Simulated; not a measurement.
# CrAgO2: a scan of the volume

Aim, for CrAgO2: follow the energy without spin against volume.

Computed with an electronic-structure code (DFT PBE+U, scalar-relativistic, plane waves, PAW, unless a step's input says otherwise).

1 further run of the same task is left out (it didn't finish).

### 1 The structure to begin with

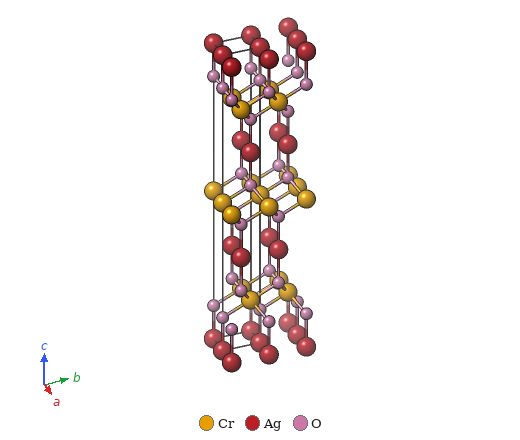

The starting structure, seen slightly off an axis (chromium amber, silver red, oxygen pink). 2×2×1 cells are drawn. Atoms on the faces are drawn again on the opposite ones. The cell drawn here is the conventional one.

Structure file:

```cif
data_structure
_symmetry_space_group_name_H-M 'P 1'
_symmetry_Int_Tables_number 1
_cell_length_a 6.4062
_cell_length_b 6.4062
_cell_length_c 6.4062
_cell_angle_alpha 26.945
_cell_angle_beta 26.945
_cell_angle_gamma 26.945
_cell_volume 47.61
loop_
_atom_site_label
_atom_site_type_symbol
_atom_site_fract_x
_atom_site_fract_y
_atom_site_fract_z
_atom_site_occupancy
Cr1 Cr 0.50000 0.50000 0.50000 1
Ag1 Ag 0.00000 0.00000 0.00000 1
O1 O 0.11190 0.11190 0.11190 1
O2 O 0.88810 0.88810 0.88810 1
```

The structure comes from the Crystallography Open Database; it is used as listed.

### 2 The base input

Contents of input.yaml:

```yaml
crystal:
  lattice:
    - [1.4925009028, 0.861695798, 6.17]
    - [-1.4925009028, 0.861695798, 6.17]
    - [0.0, -1.723391596, 6.17]
  atoms:
    - { symbol: Cr, position: [0.5, 0.5, 0.5], spin: 2.74 }
    - { symbol: Ag, position: [0.0, 0.0, 0.0] }
    - { symbol: O, position: [0.1119, 0.1119, 0.1119] }
    - { symbol: O, position: [0.8881, 0.8881, 0.8881] }
basis:
  ecutwfc: 420
kpoints:
  mp_grid: { grid: [12, 12, 12] }
hamiltonian:
  xc: pbe
  hubbard: { sites: [{ species: Cr, l: d, u_eff: 3.7 }] }
scf:
  occupations: { method: gaussian, width: 0.02 }
output:
  forces: true
  stress: true
  eigenvalues: true
  populations: true
  write_density: true
  write_potential: true
  elf: true
  volumetric_format: npy
magnetization:
  spin_polarized: true
```

It was run beforehand and gave: -3025.3652 eV/atom at zero smearing, pressure 6.90 GPa, largest force 0.262 eV/Å, gap on the mesh 1.68 eV, site moments Cr +2.49 μB, in 14 SCF cycles and 51 s.

### 3 V/V0 = 0.8, start: no spin polarisation

Contents of input.yaml:

```yaml
crystal:
  lattice:
    - [1.3855151049, 0.7999275188, 5.7277206207]
    - [-1.3855151049, 0.7999275188, 5.7277206207]
    - [0.0, -1.5998550376, 5.7277206207]
  atoms:
    - { symbol: Cr, position: [0.5, 0.5, 0.5] }
    - { symbol: Ag, position: [0.0, 0.0, 0.0] }
    - { symbol: O, position: [0.1119, 0.1119, 0.1119] }
    - { symbol: O, position: [0.8881, 0.8881, 0.8881] }
basis:
  ecutwfc: 420
kpoints:
  mp_grid: { grid: [12, 12, 12] }
hamiltonian:
  xc: pbe
  hubbard: { sites: [{ species: Cr, l: d, u_eff: 3.7 }] }
scf:
  occupations: { method: gaussian, width: 0.02 }
output:
  forces: true
  stress: true
  eigenvalues: true
```

Launch:

```console
$ dft run input.yaml --threads 1 --pin off --max-ram 2560MiB --backend cpu --events-out ev --progress --plain --runs-dir out
```

The program printed, cut to the lines that bear on the results:

```text
Warning: RAYON_NUM_THREADS=1 ignored (pool sized by the plan → 1); use --threads N
[...]
Cr: projections on atomic orbitals take those of the free atom [Ne] 3s2 3p6 3d5 4s1, of charge +0.00 (hamiltonian.pseudopotentials.projection_atoms); the dataset's partial waves leave at most 7.0e-7 of an orbital's norm unspanned inside its sphere
Ag: projections on atomic orbitals take those of the free atom [Ar 3d10] 4s2 4p6 4d10 5s1, of charge +0.00 (hamiltonian.pseudopotentials.projection_atoms); the dataset's partial waves leave at most 1.2e-5 of an orbital's norm unspanned inside its sphere
[...]
SCF converged after 13 iterations
Free energy (F): -12096.659328 eV
[...]
E sigma→0 (E₀):  -12096.659158 eV
Entropy (-TS):   -0.000341 eV (-0.085 meV/atom)
Fermi energy:    18.138833 eV
[...]
--- Forces (eV/Å), atoms counted from 1 ---
  atom   1  Cr    -0.00000000     0.00000000    -0.00000000
  atom   2  Ag    -0.00000000     0.00000000     0.00000000
  atom   3  O      0.00000000     0.00000000    -1.10218095
  atom   4  O      0.00000000    -0.00000000     1.10218095
[...]
--- Stress (GPa, compression-positive) ---
       45.304425       0.000000       0.000000
        0.000000      45.304425       0.000000
        0.000000       0.000000      92.251774
  P = ⅓ Tr σ = 60.9535 GPa (609.535 kbar)
--- Band table (eV; the first three rows and the last of 189) ---
[... band rows left out ...]
[...]
Occupation matrices written to <dir>
```

Wall time 18 s (1 thread of Arm Neoverse V2, shared host); peak memory 0.55 GiB.

This run gives -3024.1648 eV/atom at zero smearing, pressure 60.95 GPa, largest force 1.102 eV/Å and no gap on the mesh. The log warns that the count of filled bands differs between k-points.

### 4 V/V0 = 0.86, start: no spin polarisation

Edit input.yaml of step 3 so:

```diff
@@ -2,5 +2,5 @@
   lattice:
-    - [1.3855151049, 0.7999275188, 5.7277206207]
-    - [-1.3855151049, 0.7999275188, 5.7277206207]
-    - [0.0, -1.5998550376, 5.7277206207]
+    - [1.4193214064, 0.8194455961, 5.8674758999]
+    - [-1.4193214064, 0.8194455961, 5.8674758999]
+    - [0.0, -1.6388911921, 5.8674758999]
   atoms:
@@ -23 +23,5 @@
   eigenvalues: true
+  write_density: true
+  write_potential: true
+  elf: true
+  volumetric_format: npy
```

Launch:

```console
$ dft run input.yaml --threads 1 --pin off --max-ram 2560MiB --backend cpu --events-out ev --progress --plain --runs-dir out
```

The program printed:

```text
Warning: RAYON_NUM_THREADS=1 ignored (pool sized by the plan → 1); use --threads N
basis.fft_grid_basis auto: the FFT boxes are laid along the combinations [[1, -1, 0], [0, 1, 0], [0, -1, 1]] of the cell's own vectors, 2.839, 6.092 and 2.839 Å long. The dense box has 20×45×20 points. Along the cell's own vectors, as sized, it would have 45×45×45, 5.06 times as many. Of the 12 symmetry operations that the crystal satisfies within crystal.symmetry.tolerance (time reversal apart; of a slab, those that keep its plane) the dense box along the cell's own vectors carries 12, and the one as laid loses 8 of those. basis.fft_grid_basis: typed keeps the cell's own vectors: state it where this run's energies or levels are differenced outside the engine with another run's, or held beside a run that keeps those vectors. Those combinations have planes normal to reciprocal vector 3, as the cell's own vectors have. Each planar average written beside output.write_density, output.write_potential has a row for each plane of the box: 20. The volumetric files lie along those combinations, not along the cell's own vectors: a cube or XSF file states them, and fields.json those of NumPy files.
Cr: projections on atomic orbitals take those of the free atom [Ne] 3s2 3p6 3d5 4s1, of charge +0.00 (hamiltonian.pseudopotentials.projection_atoms); the dataset's partial waves leave at most 7.0e-7 of an orbital's norm unspanned inside its sphere
Ag: projections on atomic orbitals take those of the free atom [Ar 3d10] 4s2 4p6 4d10 5s1, of charge +0.00 (hamiltonian.pseudopotentials.projection_atoms); the dataset's partial waves leave at most 1.2e-5 of an orbital's norm unspanned inside its sphere
O: projections on atomic orbitals take those of the free atom [He] 2s2 2p4, of charge +0.00 (hamiltonian.pseudopotentials.projection_atoms); the dataset's partial waves leave at most 1.9e-8 of an orbital's norm unspanned inside its sphere
Engine: dft, aarch64-unknown-linux-gnu
Pseudopotentials: kind: paw
Pseudopotential: Cr, paw, valence charge 14, recommended cutoff 420 eV (normal), Cr.paw
Pseudopotential: Ag, paw, valence charge 19, recommended cutoff 420 eV (normal), Ag.paw
Pseudopotential: O, paw, valence charge 6, recommended cutoff 420 eV (normal), O.paw
Functional definition: PBE
  parameter kappa = 0.804
  parameter beta = 0.06672455060314922
  exchange = pbe_x(kappa = kappa, mu = beta*pi^2/3)
  correlation = pbe_c(beta = beta)
Crystal: 4 atoms, lattice volume = 40.945 Å³
Basis set: ecut = 420 eV, 805 PW (Γ), FFT grids on a1−a2, a2, −a2+a3, exchange–correlation on 40×90×40 points (8 copies of the dense FFT grid, shifted against one another)
Bands: 27, of which v1, the nominal top of the filled ones, is band 23 counted from 1 (22 counted from 0)
Symmetry: 12 space group operations
Space group: R-3m (ITA 166), of the structure as read, at distance tolerance 3.4e-5 Å
k-points: 189 of 1728
Non-local potential: Cr, projectors of the file, l = 0: 3, l = 1: 2, l = 2: 3, l = 3: 1
Non-local potential: Ag, projectors of the file, l = 0: 3, l = 1: 2, l = 2: 2, l = 3: 1
Non-local potential: O, projectors of the file, l = 0: 2, l = 1: 2, l = 2: 1
PAW form: soft (Blöchl's): semilocal exchange-correlation on the pseudo side does not see the compensation charge
PAW one-centre angular grid: Cr, 590 points (default); XC on 64 Gauss nodes
PAW one-centre angular grid: Ag, 590 points (default); XC on 64 Gauss nodes
PAW one-centre angular grid: O, 110 points (default); XC on 64 Gauss nodes
Initial density: superposition of atomic densities (chi_scale 0.1, normalization cell, long waves of neutral atoms under a Hubbard term (reshape's long-wave potential 0.48 eV rms, cloud 2.11 Å wide))
Initial wavefunctions: pseudopotential atomic-orbital guess
Functional: x = pbe(κ = 0.804, μ = 0.2195149727645171), c = pbe(β = 0.06672455060314922)
SCF iter   1: F=—  HF=-12097.363791 eV  |F-HF|=—  |Δ(HF+E_count)|=         —  Δρ=8.54e-2  dr2=3.55e0  ethr=3.10e-3  ⟨swp⟩=4.9  Hψ=17646  notcnv=0
preconditioner: auto → Kerker (q_TF=auto, 2.772 Å⁻¹)  [metal: Δε(μ)=0.008 eV  Ē_g=9.861 eV  σ=0.020 eV  W_gap=0.21  n_scr=16 (ndim 8)  ℏωp=31.3 eV  f_vac=0.000  D(μ)=1.50/eV (n_scr^D=4)]
SCF iter   2: F=—  HF=-12097.390031 eV  |F-HF|=—  |Δ(HF+E_count)|=   2.62e-2  Δρ=4.74e-2  dr2=4.50e-1  ethr=3.10e-3  ⟨swp⟩=2.0  Hψ=10683  notcnv=0  defer=90
SCF iter   3: F=—  HF=-12097.401200 eV  |F-HF|=—  |Δ(HF+E_count)|=   1.12e-2  Δρ=2.69e-2  dr2=2.89e-1  ethr=1.00e-3  ⟨swp⟩=2.0  Hψ=10559  notcnv=0  defer=62
SCF iter   4: F=—  HF=-12097.440662 eV  |F-HF|=—  |Δ(HF+E_count)|=   3.95e-2  Δρ=1.01e-2  dr2=2.96e-2  ethr=6.42e-4  ⟨swp⟩=2.3  Hψ=6991  notcnv=0  defer=62
SCF iter   5: F=—  HF=-12097.452322 eV  |F-HF|=—  |Δ(HF+E_count)|=   1.17e-2  Δρ=8.09e-3  dr2=1.31e-2  ethr=6.57e-5  ⟨swp⟩=2.0  Hψ=7348  notcnv=0  defer=87
SCF iter   6: F=—  HF=-12097.479008 eV  |F-HF|=—  |Δ(HF+E_count)|=   2.67e-2  Δρ=6.75e-3  dr2=7.61e-3  ethr=2.90e-5  ⟨swp⟩=2.3  Hψ=9925  notcnv=0  defer=87
SCF iter   7: F=—  HF=-12097.497254 eV  |F-HF|=—  |Δ(HF+E_count)|=   1.82e-2  Δρ=4.44e-3  dr2=3.60e-3  ethr=1.69e-5  ⟨swp⟩=2.2  Hψ=10187  notcnv=0  defer=87
SCF iter   8: F=—  HF=-12097.490384 eV  |F-HF|=—  |Δ(HF+E_count)|=   6.87e-3  Δρ=8.65e-3  dr2=1.06e-2  ethr=8.00e-6  ⟨swp⟩=2.4  Hψ=10822  notcnv=0  defer=90  recentre
SCF iter   9: F=—  HF=-12097.504401 eV  |F-HF|=—  |Δ(HF+E_count)|=   1.40e-2  Δρ=1.47e-3  dr2=6.15e-4  ethr=8.00e-6  ⟨swp⟩=2.3  Hψ=10755  notcnv=0  defer=83
SCF iter  10: F=—  HF=-12097.504960 eV  |F-HF|=—  |Δ(HF+E_count)|=   5.59e-4  Δρ=3.40e-4  dr2=2.47e-5  ethr=1.37e-6  ⟨swp⟩=2.1  Hψ=8824  notcnv=0  defer=83
SCF iter  11: F=—  HF=-12097.504969 eV  |F-HF|=—  |Δ(HF+E_count)|=   9.21e-6  Δρ=1.74e-4  dr2=1.69e-5  ethr=5.48e-8  ⟨swp⟩=2.0  Hψ=9070  notcnv=0  defer=83
SCF iter  12: F=—  HF=-12097.504968 eV  |F-HF|=—  |Δ(HF+E_count)|=   4.90e-7  Δρ=8.43e-5  dr2=2.76e-6  ethr=3.75e-8  ⟨swp⟩=2.1  Hψ=6147  notcnv=0  defer=83
SCF iter  13: F=-12097.504969 eV  HF=-12097.504969 eV  |F-HF|=3.44e-8  |Δ(HF+E_count)|=   7.23e-7  Δρ=1.89e-5  dr2=8.28e-8  ethr=2.22e-10  ⟨swp⟩=8.6  Hψ=35031  notcnv=0
SCF 1 converged in 13 iterations: F = -12097.504969 eV  dr2 = 8.28e-8
SCF converged after 13 iterations
Free energy (F): -12097.504969 eV
Harris-Foulkes:  -12097.504969 eV  (|F-HF|=3.44e-8)
Internal energy: -12097.504265 eV  (E = F + TS)
E sigma→0 (E₀):  -12097.504617 eV
Entropy (-TS):   -0.000704 eV (-0.176 meV/atom)
Fermi energy:    16.469998 eV
--- Per-component energies (eV) ---
  E_band       = -397.853510
  E_kinetic    = 1229.588678
  E_local      = -4202.823843  (includes V_loc(G=0)·N_el)
  E_nonlocal   = 257.110746
  E_hartree    = 1822.079088
  E_xc         = -473.798321
  E_vxc        = -603.895250  (∫ρ·V_xc dr)
  E_hubbard    = 3.593267  (on-site DFT+U / exact-exchange correction)
  E_vhub       = -1.293790  (the Hubbard potential's part of the band-sum identity)
  E_paw        = -5413.140753  (= ΣΔE_a)
  E_vpaw       = -720.704131  (= ΣTr[D̂ρ^β])
  E_aug_tail   = 0.005872  (compensation charges beyond the density's cutoff)
  E_ewald      = -5320.118999
  E_smearing   = -0.000704  (= −TS)
  E_closure    = 0.000000  (closes the sum)
  Σ components = -12097.504969   (vs F -12097.504969, Δ=0.00e0)
--- Forces (eV/Å), atoms counted from 1 ---
  atom   1  Cr     0.00000000     0.00000000     0.00000000
  atom   2  Ag    -0.00000000     0.00000000     0.00000000
  atom   3  O     -0.00000000    -0.00000000    -0.52864671
  atom   4  O      0.00000000     0.00000000     0.52864671
  max |Σ_I F_I| component: 1.11e-16 eV/Å
--- Stress (GPa, compression-positive) ---
       24.401424       0.000000       0.000000
        0.000000      24.401424       0.000000
        0.000000       0.000000      57.286279
  P = ⅓ Tr σ = 35.3630 GPa (353.630 kbar)
--- Band table (eV; the first three rows and the last of 189) ---
  k-point 0: bands = ["-76.0723", "-56.2219", "-39.6668", "-39.4408", "-39.4408", "-27.9079", "-27.9079", "-26.7202", "-5.3326", "-3.3337", "6.4510", "9.4739", "9.4739", "9.4900", "11.3158", "11.3158", "11.4213", "12.5137", "12.5137", "12.8261", "12.8261", "15.2444", "16.0999", "16.0999", "18.4132", "20.0662", "20.0662"]
  k-point 1: bands = ["-76.0712", "-56.2178", "-39.6655", "-39.4512", "-39.4434", "-27.9312", "-27.9127", "-26.7150", "-5.2403", "-3.3419", "6.5592", "9.2123", "9.5267", "9.6329", "11.2504", "11.4185", "11.6505", "12.4017", "12.4277", "12.5225", "12.7586", "15.2823", "16.1561", "16.2262", "18.4815", "19.8362", "20.0361"]
  k-point 2: bands = ["-76.0681", "-56.2068", "-39.6620", "-39.4793", "-39.4505", "-27.9942", "-27.9259", "-26.7011", "-4.9822", "-3.3701", "6.8611", "8.7544", "9.6703", "9.9517", "11.0564", "11.5825", "11.6968", "12.0004", "12.1139", "12.4676", "12.7327", "15.3891", "16.2444", "16.4853", "18.5722", "19.5173", "19.9803"]
  k-point 188: bands = ["-76.0700", "-56.2223", "-39.6671", "-39.4408", "-39.4408", "-27.9079", "-27.9079", "-26.7206", "-5.1603", "-3.6199", "7.7352", "9.1801", "9.6871", "9.6871", "9.6890", "11.3174", "11.3174", "11.4309", "11.4309", "13.8673", "13.8673", "16.0590", "16.0590", "16.2960", "19.0488", "19.8983", "19.8983"]
Occupation matrices written to <dir>
```

It took 22 s on 1 thread of Arm Neoverse V2, shared host; peak memory 0.56 GiB.

Axes a, b and c in the maps are those of this run's conventional cell (a, b, c = 2.839, 2.839, 17.602 Å).

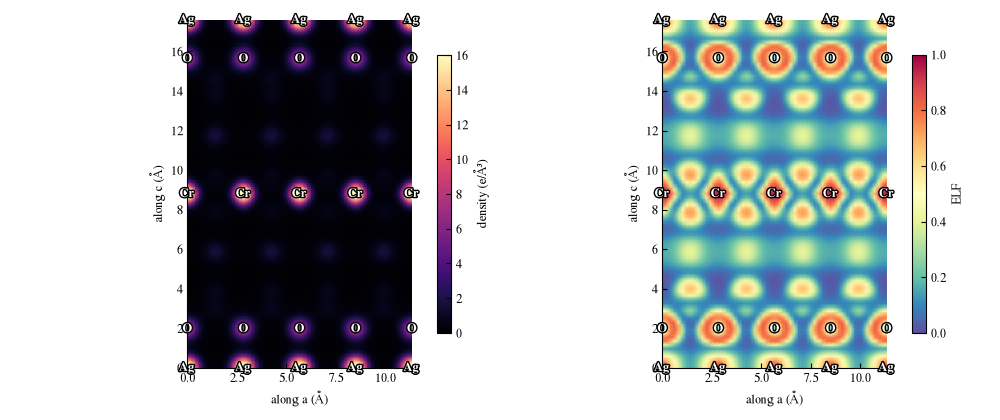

Density (left) and ELF (right) in a lattice plane of the grid's cell (edges 2.84 and 17.60 Å, at 0.000 of the third edge), which holds Cr and Ag and O. Only atoms in the plane are labelled; the density scale stops at 16.03 e/Å³. Both are smooth fields of the valence electrons: close to the nuclei they are not physical.

Maxima of ELF outside the ion cores: 0.85 on the O–Cr line, 0.6 Å from O; 0.84 in the shell around O, 0.6 Å from O.

Result: -3024.3762 eV/atom at zero smearing, pressure 35.36 GPa, largest force 0.529 eV/Å and no gap on the mesh. The log warns that the count of filled bands differs between k-points.

### 5 V/V0 = 0.92, start: no spin polarisation

Edit input.yaml of step 4 so:

```diff
@@ -2,5 +2,5 @@
   lattice:
-    - [1.4193214064, 0.8194455961, 5.8674758999]
-    - [-1.4193214064, 0.8194455961, 5.8674758999]
-    - [0.0, -1.6388911921, 5.8674758999]
+    - [1.4515897012, 0.8380757047, 6.0008730578]
+    - [-1.4515897012, 0.8380757047, 6.0008730578]
+    - [0.0, -1.6761514095, 6.0008730578]
   atoms:
@@ -23,5 +23 @@
   eigenvalues: true
-  write_density: true
-  write_potential: true
-  elf: true
-  volumetric_format: npy
```

Launch:

```console
$ dft run input.yaml --threads 1 --pin off --max-ram 2560MiB --backend cpu --events-out ev --progress --plain --runs-dir out
```

The program printed, cut to the lines that bear on the results:

```text
Warning: RAYON_NUM_THREADS=1 ignored (pool sized by the plan → 1); use --threads N
[...]
Cr: projections on atomic orbitals take those of the free atom [Ne] 3s2 3p6 3d5 4s1, of charge +0.00 (hamiltonian.pseudopotentials.projection_atoms); the dataset's partial waves leave at most 7.0e-7 of an orbital's norm unspanned inside its sphere
[...]
  atom   2  Ag     0.00000000     0.00000000     0.00000000
  atom   3  O      0.00000000     0.00000000    -0.04695996
  atom   4  O     -0.00000000    -0.00000000     0.04695996
[...]
--- Stress (GPa, compression-positive) ---
        9.405196       0.000000      -0.000000
        0.000000       9.405196      -0.000000
       -0.000000      -0.000000      32.415397
  P = ⅓ Tr σ = 17.0753 GPa (170.753 kbar)
--- Band table (eV; the first three rows and the last of 189) ---
[... band rows left out ...]
[...]
Occupation matrices written to <dir>
```

Wall time 22 s (1 thread of Arm Neoverse V2, shared host); peak memory 0.59 GiB.

Result: -3024.4907 eV/atom at zero smearing, pressure 17.08 GPa, largest force 0.047 eV/Å and no gap on the mesh. The log warns that the count of filled bands differs between k-points.

### 6 V/V0 = 0.96, start: no spin polarisation

Edit input.yaml of step 5 so:

```diff
@@ -2,5 +2,5 @@
   lattice:
-    - [1.4515897012, 0.8380757047, 6.0008730578]
-    - [-1.4515897012, 0.8380757047, 6.0008730578]
-    - [0.0, -1.6761514095, 6.0008730578]
+    - [1.472329499, 0.8500498326, 6.0866113994]
+    - [-1.472329499, 0.8500498326, 6.0866113994]
+    - [0.0, -1.7000996651, 6.0866113994]
   atoms:
```

Launch:

```console
$ dft run input.yaml --threads 1 --pin off --max-ram 2560MiB --backend cpu --events-out ev --progress --plain --runs-dir out
```

The program printed, cut to the lines that bear on the results:

```text
Warning: RAYON_NUM_THREADS=1 ignored (pool sized by the plan → 1); use --threads N
[...]
Cr: projections on atomic orbitals take those of the free atom [Ne] 3s2 3p6 3d5 4s1, of charge +0.00 (hamiltonian.pseudopotentials.projection_atoms); the dataset's partial waves leave at most 7.0e-7 of an orbital's norm unspanned inside its sphere
[...]
  atom   2  Ag     0.00000000    -0.00000000     0.00000000
  atom   3  O      0.00000000     0.00000000     0.21530869
  atom   4  O      0.00000000    -0.00000000    -0.21530869
[...]
--- Stress (GPa, compression-positive) ---
        1.879412       0.000000       0.000000
        0.000000       1.879412       0.000000
        0.000000       0.000000      19.941706
  P = ⅓ Tr σ = 7.9002 GPa (79.002 kbar)
--- Band table (eV; the first three rows and the last of 189) ---
[... band rows left out ...]
[...]
Occupation matrices written to <dir>
```

Wall time 22 s (1 thread of Arm Neoverse V2, shared host); peak memory 0.6 GiB.

Result: -3024.5273 eV/atom at zero smearing, pressure 7.90 GPa, largest force 0.215 eV/Å and no gap on the mesh. The log warns that the count of filled bands differs between k-points.

(Part 1 of 3 ends here.)
